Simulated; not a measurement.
# Ge: energies, forces and stress near the listed structure

How do energy, forces, pressure and gap of Ge change under moves of single atoms, random distortions, further strains and shifts, swapped elements, distortions that keep the symmetry? Each case is one self-consistent run.

Method: DFT PBE, scalar-relativistic, plane waves, PAW.

## Step 1: The structure to begin with

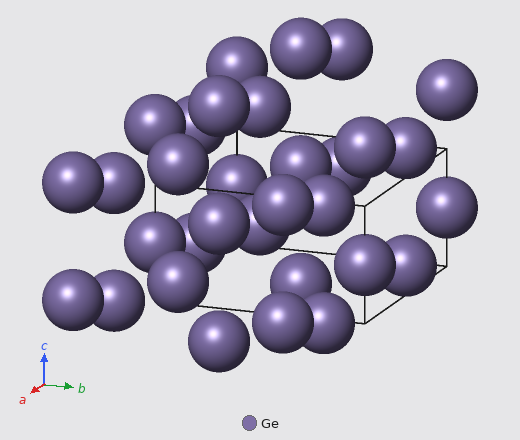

Start, viewed slightly off an axis; germanium purple. 2×1×2 cells are drawn. Atoms on the faces are drawn again on the opposite ones. The cell drawn here is the conventional one.

Coordinates:

```
Ge
1.0
    -2.57449    2.57449    1.39741
     2.57449   -2.57449    1.39741
     2.57449    2.57449   -1.39741
Ge
2
Direct
  0.25000 0.75000 0.50000
  0.50000 0.50000 0.00000
```

The structure comes from the Materials Project (structure only).

## Step 2: One element swapped, cell strained: Ge → Si, first probe

Against the listed cell: Si takes all sites of Ge, and lengths are scaled by 0.955 as a first guess of the size; strain xx, yy, zz, yz, xz, xy = -1.5, -1.5, -1.5, +0.0, +0.0, +0.0 %.

input.yaml reads:

```yaml
crystal:
  lattice:
    - [-2.4225448805, 2.4225448805, 1.3149381874]
    - [2.4225448805, -2.4225448805, 1.3149381874]
    - [2.4225448805, 2.4225448805, -1.3149381874]
  atoms:
    - { symbol: Si, position: [0.25, 0.75, 0.5] }
    - { symbol: Si, position: [0.5, 0.5, 0.0] }
basis:
  ecutwfc: 420
kpoints:
  mp_grid: { grid: [8, 8, 8] }
hamiltonian:
  xc: pbe
scf:
  occupations: { method: gaussian, width: 0.1 }
output:
  forces: true
  stress: true
  eigenvalues: true
```

The run is started by

```bash
dft run input.yaml --threads 1 --pin off --max-ram 1331MiB --backend cpu --events-out ev --progress --plain --runs-dir out
```

Standard output, shortened:

```text
Warning: RAYON_NUM_THREADS=1 ignored (pool sized by the plan → 1); use --threads N
[...]
Pseudopotentials: kind: paw
Pseudopotential: Si, paw, valence charge 4, recommended cutoff 420 eV (normal), Si.paw
Functional definition: PBE
[...]
Crystal: 2 atoms, lattice volume = 30.868 Å³
Basis set: ecut = 420 eV, 601 PW (Γ), exchange–correlation on 50×50×50 points (8 copies of the dense FFT grid, shifted against one another)
Bands: 8, of which v1, the nominal top of the filled ones, is band 4 counted from 1 (3 counted from 0)
Symmetry: 16 space group operations
Space group: I41/amd (ITA 141), of the structure as read, at distance tolerance 3.1e-5 Å
k-points: 59 of 512
[...]
SCF iter   1: F=—  HF=-1271.013973 eV  |F-HF|=—  |Δ(HF+E_count)|=         —  Δρ=1.57e-3  dr2=2.88e-4  ethr=1.77e-3  ⟨swp⟩=5.2  Hψ=3804  notcnv=0
[...]
SCF iter   6: F=-1271.014230 eV  HF=-1271.014230 eV  |F-HF|=1.05e-11  |Δ(HF+E_count)|=  1.67e-10  Δρ=3.26e-7  dr2=2.59e-11  ethr=6.47e-12  ⟨swp⟩=1.3  Hψ=1535  notcnv=0
[...]
SCF converged after 6 iterations
Free energy (F): -1271.014230 eV
[...]
E sigma→0 (E₀):  -1271.009230 eV
Entropy (-TS):   -0.010000 eV (-5.000 meV/atom)
Fermi energy:    9.537505 eV
[...]
--- Forces (eV/Å), atoms counted from 1 ---
  atom   1  Si     0.00000000     0.00000000     0.00000000
  atom   2  Si     0.00000000    -0.00000000     0.00000000
[...]
--- Stress (GPa, compression-positive) ---
       -3.169755      -0.000000       0.000000
       -0.000000      -3.169755       0.000000
        0.000000       0.000000       4.323406
  P = ⅓ Tr σ = -0.6720 GPa (-6.720 kbar)
--- Band table (eV; the first three rows and the last of 59) ---
  k-point 0: bands = ["-4.1158", "6.9613", "6.9613", "7.1877", "11.0936", "17.1065", "18.1459", "18.1459"]
[...]
```

Wall time 1.2 s (1 thread of an Arm CPU, shared host); peak memory 0.27 GiB.

## Step 3: Substitution of an element, cell strained: Ge → Si

Edit input.yaml of step 2 so:

```diff
@@ -11,3 +11,3 @@
 kpoints:
-  mp_grid: { grid: [8, 8, 8] }
+  mp_grid: { grid: [18, 18, 18] }
 hamiltonian:
@@ -20 +20,2 @@
   eigenvalues: true
+  populations: true
```

The run is started by

```bash
dft run input.yaml --threads 1 --pin off --max-ram 1331MiB --backend cpu --events-out ev --progress --plain --runs-dir out
```

Standard output, shortened:

```text
Warning: RAYON_NUM_THREADS=1 ignored (pool sized by the plan → 1); use --threads N
[...]
[... 3 set-up lines as earlier in the session ...]
[...]
Crystal: 2 atoms, lattice volume = 30.868 Å³
Basis set: ecut = 420 eV, 601 PW (Γ), exchange–correlation on 50×50×50 points (8 copies of the dense FFT grid, shifted against one another)
Bands: 8, of which v1, the nominal top of the filled ones, is band 4 counted from 1 (3 counted from 0)
[... 2 set-up lines as earlier in the session ...]
k-points: 480 of 5832
[...]
SCF iter   1: F=—  HF=-1271.043570 eV  |F-HF|=—  |Δ(HF+E_count)|=         —  Δρ=1.55e-3  dr2=2.83e-4  ethr=1.77e-3  ⟨swp⟩=5.1  Hψ=30831  notcnv=0
[...]
SCF iter   6: F=-1271.043812 eV  HF=-1271.043812 eV  |F-HF|=2.21e-11  |Δ(HF+E_count)|=  6.01e-10  Δρ=4.25e-7  dr2=5.03e-11  ethr=2.06e-11  ⟨swp⟩=1.4  Hψ=12462  notcnv=0
[...]
SCF converged after 6 iterations
Free energy (F): -1271.043812 eV
[...]
E sigma→0 (E₀):  -1271.041961 eV
Entropy (-TS):   -0.003703 eV (-1.852 meV/atom)
Fermi energy:    9.496924 eV
[...]
--- Forces (eV/Å), atoms counted from 1 ---
  atom   1  Si     0.00000000     0.00000000     0.00000000
  atom   2  Si     0.00000000     0.00000000     0.00000000
[...]
--- Stress (GPa, compression-positive) ---
       -1.210869       0.000000       0.000000
        0.000000      -1.210869       0.000000
       -0.000000      -0.000000       0.476495
  P = ⅓ Tr σ = -0.6484 GPa (-6.484 kbar)
--- Band table (eV; the first three rows and the last of 480) ---
  k-point 0: bands = ["-4.1152", "6.9619", "6.9619", "7.1891", "11.0937", "17.1073", "18.1466", "18.1466"]
[...]
--- Löwdin populations: 2 sites ---
  site symbol       q [e]
     0     Si      3.9410
     1     Si      3.9410
  spilling = 0.014740 (of n_electrons = 8.000000)
```

Run time: 11 s. Hardware: 1 thread of an Arm CPU, shared host; peak memory 0.38 GiB.

Per atom:

| atom | Löwdin electrons |
| --- | --- |
| Si1 | 3.94 |
| Si2 | 3.94 |

## Step 4: A single atom displaced

Against the listed cell: atom 2 (Ge) moved by 0.04 Å.

input.yaml reads:

```yaml
crystal:
  lattice:
    - [-2.574489719, 2.574489719, 1.3974126432]
    - [2.574489719, -2.574489719, 1.3974126432]
    - [2.574489719, 2.574489719, -1.3974126432]
  atoms:
    - { symbol: Ge, position: [0.25, 0.75, 0.5] }
    - { symbol: Ge, position: [0.5, 0.508739596, 0.008739596] }
basis:
  ecutwfc: 420
kpoints:
  mp_grid: { grid: [14, 14, 14] }
hamiltonian:
  xc: pbe
scf:
  occupations: { method: gaussian, width: 0.1 }
output:
  forces: true
  stress: true
  eigenvalues: true
```

The run is started by

```bash
dft run input.yaml --threads 1 --pin off --max-ram 1331MiB --backend cpu --events-out ev --progress --plain --runs-dir out
```

Standard output, shortened:

```text
Warning: RAYON_NUM_THREADS=1 ignored (pool sized by the plan → 1); use --threads N
[...]
[... 1 set-up line as earlier in the session ...]
Pseudopotential: Ge, paw, valence charge 14, recommended cutoff 420 eV (normal), Ge.paw
[... 1 set-up line as earlier in the session ...]
[...]
Crystal: 2 atoms, lattice volume = 37.048 Å³
Basis set: ecut = 420 eV, 733 PW (Γ), exchange–correlation on 54×54×54 points (8 copies of the dense FFT grid, shifted against one another)
Bands: 18, of which v1, the nominal top of the filled ones, is band 14 counted from 1 (13 counted from 0)
Symmetry: 4 space group operations
Space group: C2/m (ITA 12), of the structure as read, at distance tolerance 3.3e-5 Å
k-points: 744 of 2744
[...]
SCF iter   1: F=—  HF=-8589.485930 eV  |F-HF|=—  |Δ(HF+E_count)|=         —  Δρ=1.35e-3  dr2=4.25e-4  ethr=1.77e-3  ⟨swp⟩=5.1  Hψ=54712  notcnv=0
[...]
SCF iter   6: F=-8589.485608 eV  HF=-8589.485608 eV  |F-HF|=1.64e-9  |Δ(HF+E_count)|=   1.87e-7  Δρ=4.72e-6  dr2=7.16e-9  ethr=3.57e-10  ⟨swp⟩=4.8  Hψ=46396  notcnv=0
[...]
SCF converged after 6 iterations
Free energy (F): -8589.485608 eV
[...]
E sigma→0 (E₀):  -8589.483162 eV
Entropy (-TS):   -0.004892 eV (-2.446 meV/atom)
Fermi energy:    11.174098 eV
[...]
--- Forces (eV/Å), atoms counted from 1 ---
  atom   1  Ge     0.17629897     0.00000000    -0.01047626
  atom   2  Ge    -0.17629897     0.00000000     0.01047626
[...]
--- Stress (GPa, compression-positive) ---
        2.732964       0.000000      -0.296599
        0.000000       2.378209       0.000000
       -0.296598       0.000000       4.246862
  P = ⅓ Tr σ = 3.1193 GPa (31.193 kbar)
--- Band table (eV; the first three rows and the last of 744) ---
  k-point 0: bands = ["-13.5578", "-13.5130", "-13.4829", "-13.4805", "-13.3755", "-13.3751", "-13.3693", "-13.3691", "-13.3077", "-13.2399", "-2.1186", "7.1302", "8.8477", "8.8538", "14.4568", "18.7982", "18.8045", "19.3391"]
[...]
```

Wall time 28 s (1 thread of an Arm CPU, shared host); peak memory 0.63 GiB.

## Step 5: A distortion that keeps the symmetry

Against the listed cell: strain xx, yy, zz, yz, xz, xy = +4.8, +4.8, +1.8, +0.0, +0.0, +0.0 %.

input.yaml reads:

```yaml
crystal:
  lattice:
    - [-2.697936501, 2.697936501, 1.4224962001]
    - [2.697936501, -2.697936501, 1.4224962001]
    - [2.697936501, 2.697936501, -1.4224962001]
  atoms:
    - { symbol: Ge, position: [0.25, 0.75, 0.5] }
    - { symbol: Ge, position: [0.5, 0.5, 0.0] }
basis:
  ecutwfc: 420
kpoints:
  mp_grid: { grid: [16, 16, 16] }
hamiltonian:
  xc: pbe
scf:
  occupations: { method: gaussian, width: 0.1 }
output:
  forces: true
  stress: true
  eigenvalues: true
```

The run is started by

```bash
dft run input.yaml --threads 1 --pin off --max-ram 1331MiB --backend cpu --events-out ev --progress --plain --runs-dir out
```

Standard output, shortened:

```text
Warning: RAYON_NUM_THREADS=1 ignored (pool sized by the plan → 1); use --threads N
[...]
[... 3 set-up lines as earlier in the session ...]
[...]
Crystal: 2 atoms, lattice volume = 41.417 Å³
Basis set: ecut = 420 eV, 797 PW (Γ), exchange–correlation on 60×60×60 points (8 copies of the dense FFT grid, shifted against one another)
Bands: 18, of which v1, the nominal top of the filled ones, is band 14 counted from 1 (13 counted from 0)
[... 1 set-up line as earlier in the session ...]
Space group: I41/amd (ITA 141), of the structure as read, at distance tolerance 3.5e-5 Å
k-points: 349 of 4096
[...]
SCF iter   1: F=—  HF=-8589.465727 eV  |F-HF|=—  |Δ(HF+E_count)|=         —  Δρ=1.19e-3  dr2=3.44e-4  ethr=1.77e-3  ⟨swp⟩=5.1  Hψ=25749  notcnv=0
[...]
SCF iter   6: F=-8589.465453 eV  HF=-8589.465453 eV  |F-HF|=5.68e-9  |Δ(HF+E_count)|=   2.01e-8  Δρ=6.15e-6  dr2=7.31e-9  ethr=3.57e-10  ⟨swp⟩=4.4  Hψ=22200  notcnv=0
[...]
SCF converged after 6 iterations
Free energy (F): -8589.465453 eV
[...]
E sigma→0 (E₀):  -8589.463260 eV
Entropy (-TS):   -0.004385 eV (-2.193 meV/atom)
Fermi energy:    9.521207 eV
[...]
--- Forces (eV/Å), atoms counted from 1 ---
  atom   1  Ge    -0.00000000     0.00000000     0.00000000
  atom   2  Ge    -0.00000000     0.00000000     0.00000000
[...]
--- Stress (GPa, compression-positive) ---
       -4.864136       0.000000       0.000000
        0.000000      -4.864136      -0.000000
        0.000000       0.000000      -2.408894
  P = ⅓ Tr σ = -4.0457 GPa (-40.457 kbar)
--- Band table (eV; the first three rows and the last of 349) ---
  k-point 0: bands = ["-15.0987", "-15.0848", "-15.0599", "-15.0434", "-14.9693", "-14.9693", "-14.9655", "-14.9655", "-14.9285", "-14.8790", "-2.8468", "4.8125", "7.4093", "7.4093", "12.9648", "16.1795", "16.1795", "17.3452"]
[...]
```

Run time: 14 s. Hardware: 1 thread of an Arm CPU, shared host; peak memory 0.47 GiB.

## Step 6: A change within the space group

Against the listed cell: strain xx, yy, zz, yz, xz, xy = -3.1, -3.1, +5.9, +0.0, +0.0, +0.0 %.

Edit input.yaml of step 5 so:

```diff
@@ -2,5 +2,5 @@
   lattice:
-    - [-2.697936501, 2.697936501, 1.4224962001]
-    - [2.697936501, -2.697936501, 1.4224962001]
-    - [2.697936501, 2.697936501, -1.4224962001]
+    - [-2.4952726703, 2.4952726703, 1.4801813941]
+    - [2.4952726703, -2.4952726703, 1.4801813941]
+    - [2.4952726703, 2.4952726703, -1.4801813941]
   atoms:
```

The run is started by

```bash
dft run input.yaml --threads 1 --pin off --max-ram 1331MiB --backend cpu --events-out ev --progress --plain --runs-dir out
```

Standard output, shortened:

```text
Warning: RAYON_NUM_THREADS=1 ignored (pool sized by the plan → 1); use --threads N
[...]
[... 3 set-up lines as earlier in the session ...]
[...]
Crystal: 2 atoms, lattice volume = 36.865 Å³
Basis set: ecut = 420 eV, 737 PW (Γ), exchange–correlation on 54×54×54 points (8 copies of the dense FFT grid, shifted against one another)
Bands: 18, of which v1, the nominal top of the filled ones, is band 14 counted from 1 (13 counted from 0)
[... 1 set-up line as earlier in the session ...]
Space group: I41/amd (ITA 141), of the structure as read, at distance tolerance 3.3e-5 Å
k-points: 349 of 4096
[...]
SCF iter   1: F=—  HF=-8589.462836 eV  |F-HF|=—  |Δ(HF+E_count)|=         —  Δρ=1.44e-3  dr2=4.85e-4  ethr=1.77e-3  ⟨swp⟩=5.2  Hψ=25911  notcnv=0
[...]
SCF iter   6: F=-8589.462514 eV  HF=-8589.462514 eV  |F-HF|=5.91e-10  |Δ(HF+E_count)|=   2.49e-7  Δρ=5.54e-6  dr2=8.95e-9  ethr=3.57e-10  ⟨swp⟩=5.2  Hψ=24628  notcnv=0
[...]
SCF converged after 6 iterations
Free energy (F): -8589.462514 eV
[...]
E sigma→0 (E₀):  -8589.460925 eV
Entropy (-TS):   -0.003179 eV (-1.589 meV/atom)
Fermi energy:    11.271178 eV
[...]
--- Forces (eV/Å), atoms counted from 1 ---
  atom   1  Ge     0.00000000     0.00000000     0.00000000
  atom   2  Ge    -0.00000000     0.00000000     0.00000000
[...]
--- Stress (GPa, compression-positive) ---
        5.645895       0.000000       0.000000
        0.000000       5.645895       0.000000
        0.000000       0.000000       1.208089
  P = ⅓ Tr σ = 4.1666 GPa (41.666 kbar)
--- Band table (eV; the first three rows and the last of 349) ---
  k-point 0: bands = ["-13.5104", "-13.4267", "-13.4160", "-13.3826", "-13.3289", "-13.3289", "-13.3158", "-13.3158", "-13.2172", "-13.1436", "-2.0974", "8.2948", "9.3087", "9.3087", "14.9198", "17.9615", "18.1410", "19.4902"]
[...]
```

Wall time 12 s (1 thread of an Arm CPU, shared host); peak memory 0.45 GiB.

[end of part 1 of 2]
